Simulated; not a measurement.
# YAlRh (Pnma): from the first guess to the electronic structure, part 4 of 4

What volume does YAlRh (Pnma) take, and is it a metal or an insulator at this level? The pressure is brought towards zero step by step, and the electronic structure follows.

DFT r²SCAN, scalar-relativistic, plane waves, PAW (the target; the first runs use scalar-relativistic PBE). Earlier steps stand in the parts before.

**7. A single point with the electronic structure**

File input.yaml:

```yaml
crystal:
  lattice:
    - [6.869006733, 0.0, 0.0]
    - [0.0, 4.1946500524, 0.0]
    - [0.0, 0.0, 7.9378654327]
  atoms:
    - { symbol: "Y", position: [0.535899985, 0.25, 0.8200635564] }
    - { symbol: "Y", position: [0.464100015, 0.75, 0.1799364436] }
    - { symbol: "Y", position: [0.964100015, 0.75, 0.3200635564] }
    - { symbol: "Y", position: [0.035899985, 0.25, 0.6799364436] }
    - { symbol: Al, position: [0.635176244, 0.25, 0.4402448228] }
    - { symbol: Al, position: [0.364823756, 0.75, 0.5597551772] }
    - { symbol: Al, position: [0.864823756, 0.75, 0.9402448228] }
    - { symbol: Al, position: [0.135176244, 0.25, 0.0597551772] }
    - { symbol: Rh, position: [0.766598645, 0.25, 0.1208496018] }
    - { symbol: Rh, position: [0.233401355, 0.75, 0.8791503982] }
    - { symbol: Rh, position: [0.733401355, 0.75, 0.6208496018] }
    - { symbol: Rh, position: [0.266598645, 0.25, 0.3791503982] }
basis:
  ecutwfc: 500
  ecutrho_ratio: 4
kpoints:
  mp_grid: { grid: [6, 8, 4] }
  band_path:
    path:
      - [[0.0, 0.0, 0.0], [0.5, 0.0, 0.0], [0.5, 0.5, 0.0], [0.0, 0.5, 0.0], [0.0, 0.0, 0.0], [0.0, 0.0, 0.5], [0.5, 0.0, 0.5], [0.5, 0.5, 0.5], [0.0, 0.5, 0.5], [0.0, 0.0, 0.5]]
      - [[0.5, 0.0, 0.0], [0.5, 0.0, 0.5]]
      - [[0.0, 0.5, 0.0], [0.0, 0.5, 0.5]]
      - [[0.5, 0.5, 0.0], [0.5, 0.5, 0.5]]
    npoints: 10
hamiltonian:
  xc: r2scan
scf:
  occupations: { method: gaussian, width: 0.05 }
  n_extra_bands: 52
output:
  forces: true
  stress: true
  eigenvalues: true
  populations: true
  dos: { projected: true, de: 0.02, nscf_kmesh: { grid: [9, 12, 6] } }
  bader: false
```

Command:

```
> dft run input.yaml --threads 4 --pin off --max-ram 10240MiB --backend cpu --events-out ev --progress --plain --runs-dir out
```

The log of the run:

```text
Warning: RAYON_NUM_THREADS=4 ignored (pool sized by the plan → 4); use --threads N
scf.n_extra_bands = 52 over 62 filled bands (N_el = 124.0): the run solves 114 bands
Engine: dft, aarch64-unknown-linux-gnu
Pseudopotentials: kind: paw
Pseudopotential: Y, paw, valence charge 11, recommended cutoff 500 eV (meta_gga), Y.paw
Pseudopotential: Al, paw, valence charge 3, recommended cutoff 500 eV (meta_gga), Al.paw
Pseudopotential: Rh, paw, valence charge 17, recommended cutoff 500 eV (meta_gga), Rh.paw
Functional definition: r2SCAN
  parameter k0 = 0.174
  parameter k1 = 0.065
  parameter a1 = 4.9479
  exchange = r2scan_x(k0 = k0, k1 = k1, a1 = a1)
  correlation = r2scan_c
Crystal: 12 atoms, lattice volume = 228.714 Å³
Basis set: ecut = 500 eV, 5787 PW (Γ), exchange–correlation on 216×128×240 points (64 copies of the dense FFT grid, shifted against one another)
Bands: 114, of which v1, the nominal top of the filled ones, is band 62 counted from 1 (61 counted from 0)
Symmetry: 8 space group operations
Space group: Pnma (ITA 62), of the structure as read, at distance tolerance 6.1e-5 Å
k-points: 60 of 192
Non-local potential: Y, projectors of the file, l = 0: 3, l = 1: 2, l = 2: 2, l = 3: 1
Non-local potential: Al, projectors of the file, l = 0: 2, l = 1: 2, l = 2: 1
Non-local potential: Rh, projectors of the file, l = 0: 3, l = 1: 2, l = 2: 2, l = 3: 1
PAW form: soft (Blöchl's): semilocal exchange-correlation on the pseudo side does not see the compensation charge
PAW frozen core: Y, regenerated for the run's functional (the file was generated under x = pbe(κ = 0.804, μ = 0.2195149727645171), c = pbe(β = 0.06672455060314922))
PAW frozen core: Al, regenerated for the run's functional (the file was generated under x = pbe(κ = 0.804, μ = 0.2195149727645171), c = pbe(β = 0.06672455060314922))
PAW frozen core: Rh, regenerated for the run's functional (the file was generated under x = pbe(κ = 0.804, μ = 0.2195149727645171), c = pbe(β = 0.06672455060314922))
PAW one-centre angular grid: Y, 590 points (default); XC on 160 Gauss nodes
PAW one-centre angular grid: Al, 302 points (default); XC on 160 Gauss nodes
PAW one-centre angular grid: Rh, 590 points (default); XC on 160 Gauss nodes
Initial density: superposition of atomic densities (neutral atoms: chi_scale 0, normalization atom), corrected by the library's trained network
Initial wavefunctions: pseudopotential atomic-orbital guess
Functional: x = r2scan, c = r2scan; τ floored in thin density (d = 2e-4 eV/Å³)
SCF iter   1: F=—  HF=-43273.034018 eV  |F-HF|=—  |Δ(HF+E_count)|=         —  Δρ=9.87e-3  dr2=4.63e-1  dr2_τ=7.78e-2  ethr=1.77e-3  ⟨swp⟩=5.3  Hψ=27264  notcnv=0  defer=1572
preconditioner: auto → Kerker (q_TF=auto, 2.464 Å⁻¹)  [metal: Δε(μ)=0.008 eV  Ē_g=10.374 eV  σ=0.050 eV  W_gap=0.09  n_scr=60 (ndim 8)  ℏωp=19.0 eV  f_vac=0.000  D(μ)=6.16/eV (n_scr^D=42)]
SCF iter   2: F=—  HF=-43273.195113 eV  |F-HF|=—  |Δ(HF+E_count)|=   1.61e-1  Δρ=5.87e-3  dr2=8.17e-2  dr2_τ=1.42e-2  ethr=3.73e-4  ⟨swp⟩=2.0  Hψ=8332  notcnv=0  defer=2691
SCF iter   3: F=—  HF=-43273.193721 eV  |F-HF|=—  |Δ(HF+E_count)|=   1.39e-3  Δρ=2.86e-3  dr2=3.69e-2  dr2_τ=4.98e-4  ethr=6.59e-5  ⟨swp⟩=2.3  Hψ=7683  notcnv=0  defer=2691
SCF iter   4: F=—  HF=-43273.190333 eV  |F-HF|=—  |Δ(HF+E_count)|=   3.39e-3  Δρ=7.33e-4  dr2=1.16e-3  dr2_τ=7.79e-5  ethr=2.98e-5  ⟨swp⟩=2.0  Hψ=6099  notcnv=0  defer=2691
SCF iter   5: F=—  HF=-43273.190666 eV  |F-HF|=—  |Δ(HF+E_count)|=   3.33e-4  Δρ=3.23e-4  dr2=5.18e-4  dr2_τ=2.07e-5  ethr=9.38e-7  ⟨swp⟩=2.0  Hψ=5953  notcnv=0  defer=2691
SCF iter   6: F=—  HF=-43273.190690 eV  |F-HF|=—  |Δ(HF+E_count)|=   2.36e-5  Δρ=1.01e-4  dr2=4.08e-5  dr2_τ=2.21e-6  ethr=4.18e-7  ⟨swp⟩=2.0  Hψ=5874  notcnv=0  defer=2691
SCF iter   7: F=—  HF=-43273.190941 eV  |F-HF|=—  |Δ(HF+E_count)|=   2.51e-4  Δρ=3.54e-5  dr2=4.76e-6  dr2_τ=6.72e-8  ethr=3.29e-8  ⟨swp⟩=2.0  Hψ=5822  notcnv=0  defer=2691
SCF iter   8: F=—  HF=-43273.190942 eV  |F-HF|=—  |Δ(HF+E_count)|=   7.84e-7  Δρ=7.55e-6  dr2=1.03e-7  dr2_τ=1.16e-8  ethr=3.84e-9  ⟨swp⟩=2.0  Hψ=5936  notcnv=0  defer=2691
SCF iter   9: F=-43273.190942 eV  HF=-43273.190942 eV  |F-HF|=1.94e-9  |Δ(HF+E_count)|=   2.57e-8  Δρ=1.79e-6  dr2=1.05e-8  dr2_τ=1.99e-10  ethr=8.06e-11  ⟨swp⟩=12.6  Hψ=39239  notcnv=0
SCF 1 converged in 9 iterations: F = -43273.190942 eV  dr2 = 1.05e-8
NSCF: frozen V_eff on 124 k-points
NSCF: frozen V_eff on 140 k-points
SCF converged after 9 iterations
Free energy (F): -43273.190942 eV
Harris-Foulkes:  -43273.190942 eV  (|F-HF|=1.94e-9)
Internal energy: -43273.181968 eV  (E = F + TS)
E sigma→0 (E₀):  -43273.186455 eV
Entropy (-TS):   -0.008973 eV (-0.748 meV/atom)
Fermi energy:    12.946856 eV
--- Per-component energies (eV) ---
  E_band       = -1261.401997
  E_kinetic    = 3620.190762
  E_local      = -12115.818999  (includes V_loc(G=0)·N_el)
  E_nonlocal   = 1664.189629
  E_hartree    = 4514.867089
  E_xc         = -1693.121491
  E_vxc        = -2282.906280  (∫ρ·V_xc dr)
  E_paw        = -27680.246506  (= ΣΔE_a)
  E_vpaw       = -1318.339685  (= ΣTr[D̂ρ^β])
  E_aug_tail   = 0.002565  (compensation charges beyond the density's cutoff)
  E_vtau       = 141.546363  (kinetic-family band-sum trace: ∫τ·v_τ [+ j·A + Jᵃ·Aᵃ] dr)
  E_ewald      = -11580.908934
  E_core_change = -2.336084  (= ΣΔE_core)
  E_smearing   = -0.008973  (= −TS)
  E_closure    = -0.000000  (closes the sum)
  Σ components = -43273.190942   (vs F -43273.190942, Δ=0.00e0)
--- Forces (eV/Å), atoms counted from 1 ---
  atom   1  Y     -0.00141772     0.00000000     0.00252197
  atom   2  Y      0.00141772     0.00000000    -0.00252197
  atom   3  Y      0.00141772     0.00000000     0.00252197
  atom   4  Y     -0.00141772     0.00000000    -0.00252197
  atom   5  Al     0.00305282     0.00000000    -0.00351090
  atom   6  Al    -0.00305282    -0.00000000     0.00351090
  atom   7  Al    -0.00305282    -0.00000000    -0.00351090
  atom   8  Al     0.00305282    -0.00000000     0.00351090
  atom   9  Rh    -0.00122752     0.00000000     0.00505705
  atom  10  Rh     0.00122752     0.00000000    -0.00505705
  atom  11  Rh     0.00122752    -0.00000000     0.00505705
  atom  12  Rh    -0.00122752     0.00000000    -0.00505705
  max |Σ_I F_I| component: 2.63e-18 eV/Å
--- Stress (GPa, compression-positive) ---
        0.005956       0.000000       0.000000
        0.000000      -0.016139       0.000000
        0.000000       0.000000       0.028248
  P = ⅓ Tr σ = 0.0060 GPa (0.060 kbar)
--- Band table (eV; the first three rows and the last of 60) ---
  k-point 0: bands = ["-67.3399", "-67.3398", "-67.3398", "-67.3397", "-34.4927", "-34.4903", "-34.4893", "-34.4885", "-34.4635", "-34.4611", "-34.4599", "-34.4591", "-34.4590", "-34.4589", "-34.4583", "-34.4583", "-30.8965", "-30.8688", "-30.8672", "-30.8503", "-10.4400", "-10.4213", "-10.4105", "-10.3714", "-10.2760", "-10.2551", "-10.2373", "-10.2205", "-10.1922", "-10.1639", "-10.1181", "-10.1030", "4.4802", "5.8825", "7.5472", "7.5930", "8.3788", "9.1723", "9.1860", "9.2163", "9.5728", "9.5862", "9.7792", "9.8335", "9.9021", "9.9802", "10.0483", "10.0554", "10.2856", "10.3668", "10.4528", "10.5820", "10.6600", "10.6935", "10.8176", "11.0203", "11.0761", "11.2004", "12.0496", "12.3101", "12.7907", "13.2984", "13.3267", "13.7155", "14.6445", "14.6639", "14.8027", "14.9534", "15.0096", "15.0482", "15.4089", "16.0094", "16.1331", "16.4791", "16.6244", "16.7055", "16.8165", "17.3827", "17.6509", "17.8906", "17.9333", "18.0373", "18.2596", "18.5402", "18.6260", "19.2092", "19.6892", "19.7646", "19.8094", "20.1722", "20.3337", "21.0897", "22.0855", "22.3230", "22.3320", "22.5919", "22.7790", "23.0896", "23.3381", "23.3632", "23.6846", "23.8535", "23.9588", "24.0015", "24.4195", "24.8385", "25.3926", "25.6091", "25.6435", "25.8816", "26.0983", "26.7479", "26.8983", "26.9036"]
  k-point 1: bands = ["-67.3399", "-67.3398", "-67.3398", "-67.3397", "-34.4925", "-34.4909", "-34.4890", "-34.4885", "-34.4628", "-34.4607", "-34.4598", "-34.4593", "-34.4593", "-34.4589", "-34.4589", "-34.4585", "-30.8939", "-30.8776", "-30.8600", "-30.8513", "-10.4344", "-10.4216", "-10.4057", "-10.3791", "-10.2735", "-10.2591", "-10.2354", "-10.2245", "-10.1872", "-10.1674", "-10.1164", "-10.1056", "4.6450", "5.6177", "7.6027", "7.6099", "8.4044", "8.9075", "9.2655", "9.3618", "9.5551", "9.5824", "9.6880", "9.7685", "9.8143", "9.9558", "10.0673", "10.0760", "10.1079", "10.4983", "10.6017", "10.6064", "10.6962", "10.7274", "10.7454", "10.9154", "11.1095", "11.6866", "12.0057", "12.4261", "12.7971", "13.3792", "13.4422", "13.8787", "14.4042", "14.6158", "14.6658", "14.8863", "14.9376", "15.0161", "15.2122", "15.6728", "15.8552", "16.1311", "16.4325", "17.1035", "17.2717", "17.3103", "17.7696", "17.8379", "17.9356", "18.4144", "18.4964", "18.8717", "18.9465", "18.9811", "19.2917", "19.8739", "19.9275", "20.4940", "20.9017", "21.0137", "21.6109", "21.6211", "21.7855", "22.0772", "22.6150", "22.9549", "23.0899", "23.6803", "23.8483", "23.8883", "24.0110", "24.1915", "24.6535", "24.7813", "25.2876", "25.4862", "25.6868", "26.2932", "26.2936", "26.3802", "26.6484", "26.8196"]
  k-point 2: bands = ["-67.3399", "-67.3399", "-67.3397", "-67.3397", "-34.4918", "-34.4918", "-34.4887", "-34.4887", "-34.4611", "-34.4611", "-34.4596", "-34.4596", "-34.4595", "-34.4595", "-34.4589", "-34.4589", "-30.8869", "-30.8869", "-30.8544", "-30.8544", "-10.4247", "-10.4247", "-10.3943", "-10.3943", "-10.2669", "-10.2669", "-10.2311", "-10.2311", "-10.1767", "-10.1767", "-10.1114", "-10.1114", "5.0860", "5.0860", "7.6365", "7.6365", "8.5936", "8.5936", "9.3895", "9.3895", "9.5207", "9.5207", "9.6828", "9.6828", "9.8172", "9.8172", "10.0436", "10.0436", "10.3612", "10.3612", "10.4967", "10.4967", "10.7623", "10.7623", "10.9339", "10.9339", "11.4488", "11.4488", "12.4085", "12.4085", "13.3778", "13.3778", "13.5132", "13.5132", "14.3671", "14.3671", "14.5932", "14.5932", "14.9188", "14.9188", "15.5288", "15.5288", "15.5340", "15.5340", "16.7727", "16.7727", "17.6178", "17.6178", "17.8006", "17.8006", "18.4976", "18.4976", "18.7246", "18.7246", "18.8930", "18.8930", "19.7844", "19.7844", "20.2382", "20.2382", "21.0338", "21.0338", "21.2330", "21.2330", "21.7658", "21.7658", "22.6027", "22.6027", "22.9953", "22.9953", "23.9952", "23.9952", "24.2746", "24.2746", "24.8640", "24.8640", "25.0378", "25.0378", "26.3060", "26.3060", "26.4693", "26.4693", "26.7083", "26.7083"]
  k-point 59: bands = ["-67.3398", "-67.3398", "-67.3398", "-67.3398", "-34.4894", "-34.4894", "-34.4894", "-34.4894", "-34.4639", "-34.4639", "-34.4639", "-34.4639", "-34.4589", "-34.4589", "-34.4589", "-34.4589", "-30.8676", "-30.8676", "-30.8676", "-30.8676", "-10.4031", "-10.4031", "-10.4031", "-10.4031", "-10.2629", "-10.2629", "-10.2629", "-10.2629", "-10.1957", "-10.1957", "-10.1957", "-10.1957", "6.8421", "6.8421", "6.8421", "6.8421", "8.9518", "8.9518", "8.9518", "8.9518", "9.8698", "9.8698", "9.8698", "9.8698", "10.4216", "10.4216", "10.4216", "10.4216", "10.7453", "10.7453", "10.7453", "10.7453", "10.8981", "10.8981", "10.8981", "10.8981", "11.1773", "11.1773", "11.1773", "11.1773", "12.4176", "12.4176", "12.4176", "12.4176", "14.0478", "14.0478", "14.0478", "14.0478", "14.8842", "14.8842", "14.8842", "14.8842", "16.5048", "16.5048", "16.5048", "16.5048", "17.5745", "17.5745", "17.5745", "17.5745", "18.5149", "18.5149", "18.5149", "18.5149", "19.5306", "19.5306", "19.5306", "19.5306", "20.6104", "20.6104", "20.6104", "20.6104", "21.5562", "21.5562", "21.5562", "21.5562", "23.3424", "23.3424", "23.3424", "23.3424", "24.1016", "24.1016", "24.1016", "24.1016", "26.2087", "26.2087", "26.2087", "26.2087", "26.4916", "26.4916", "26.4916", "26.4916", "27.4593", "27.4593"]
--- Löwdin populations: 12 sites ---
  site symbol       q [e]
     0      Y     10.5403
     1      Y     10.5403
     2      Y     10.5403
     3      Y     10.5403
     4     Al      3.2392
     5     Al      3.2392
     6     Al      3.2392
     7     Al      3.2392
     8     Rh     17.0830
     9     Rh     17.0830
    10     Rh     17.0830
    11     Rh     17.0830
  spilling = 0.004434 (of n_electrons = 124.000000)
```

Wall time 3.9 min (4 threads of Arm Neoverse V1, shared host); peak memory 3.2 GiB.

This gives: volume 19.060 Å³/atom, pressure 0.01 GPa, no gap.

From the band file, the three levels under and over the Fermi level at the path's corners (eV, zero at the Fermi level):

```
point             filled           empty
    Γ  -0.90 -0.64 -0.16  0.35 0.38 0.77
    X  -1.97 -0.06 -0.06  0.62 0.62 1.21
    S  -0.62 -0.62 -0.62  0.74 0.74 0.74
    Y  -0.80 -0.44 -0.44  0.71 0.71 0.78
    Z  -1.50 -0.54 -0.54  0.43 0.43 0.57
    U  -1.30 -0.17 -0.17  0.31 0.31 0.87
    R  -0.53 -0.53 -0.53  1.10 1.10 1.10
    T  -0.87 -0.47 -0.47  0.53 0.53 0.83
```

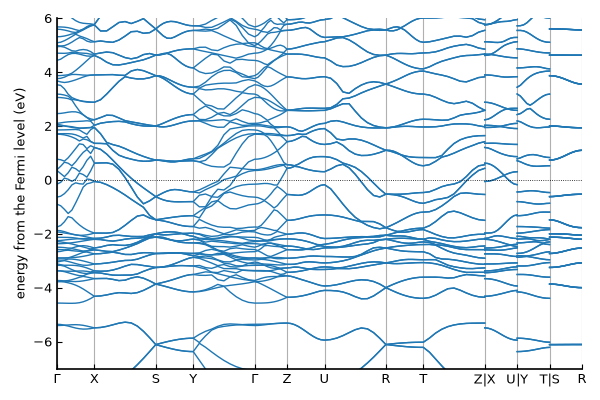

Bands along the path. Levels are joined in order of energy over 10 intervals a leg, so crossings can look like kinks. Deeper bands lie below the window.

States per cell in windows of 1 eV (zero at the Fermi level), total and by projection:

```
from  to  total  Rh 4d  Y 4d  Al 3p  Al 3s
  -7  -6   1.73   0.19  0.21   0.30   0.70
  -6  -5   3.99   0.91  0.70   0.51   1.35
  -5  -4   3.24   1.05  0.40   1.12   0.08
  -4  -3  12.49   7.47  1.57   2.50   0.13
  -3  -2  22.39  18.16  2.02   1.12   0.08
  -2  -1   7.42   4.34  1.21   0.82   0.27
  -1   0   6.13   1.69  1.77   1.82   0.22
   0   1   6.54   1.12  2.73   1.82   0.15
   1   2   6.42   0.96  3.64   1.00   0.12
   2   3   8.35   1.40  5.25   0.86   0.14
   3   4   6.46   0.54  4.61   0.51   0.17
   4   5   7.49   0.51  5.19   0.59   0.40
   5   6   8.31   0.44  3.99   1.35   1.24
```

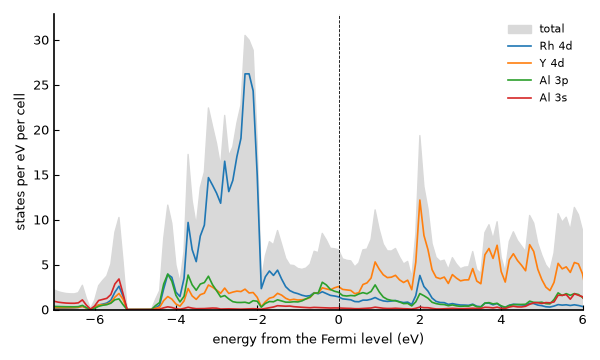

Total and projected density of states, in bins of 0.1 eV; the range shown is -7 to 6 eV.

**8. Outcome**

This closing draws on all 4 parts. Changes of volume or cell count from the first structure of part 1.

| quantity | value |
| --- | --- |
| space group | Pnma (No. 62) |
| conventional cell | a = 6.869 Å, b = 4.195 Å, c = 7.938 Å, α = 90.00°, β = 90.00°, γ = 90.00° |
| volume | 19.060 Å³/atom |
| pressure | 0.01 GPa |
| gap | none (metal) |
| states at the Fermi level | 6.7 per eV per cell |

What this shows: Over the 4 runs shown the cell moved from 18.92 to 19.06 Å³/atom, a change of +0.7 %, where the pressure is zero within 0.01 GPa. It comes out metallic; the largest share of the states at the Fermi level is Y 4d (38 % of the projected weight, then Al 3p with 31 %). Against the measured lattice constant a of YAlRh, 6.8535 Å (powder; “Superconductivity in the intermetallic compound YRhAl”, 2004, arxiv:cond-mat/0406109), the calculated 6.869 Å is off by +0.2 %. The calculation is for 0 K without zero-point motion. A measured lattice constant c of YAlRh is 7.9286 Å (powder; “Superconductivity in the intermetallic compound YRhAl”, 2004, arxiv:cond-mat/0406109); the calculated 7.938 Å misses it by +0.1 %.
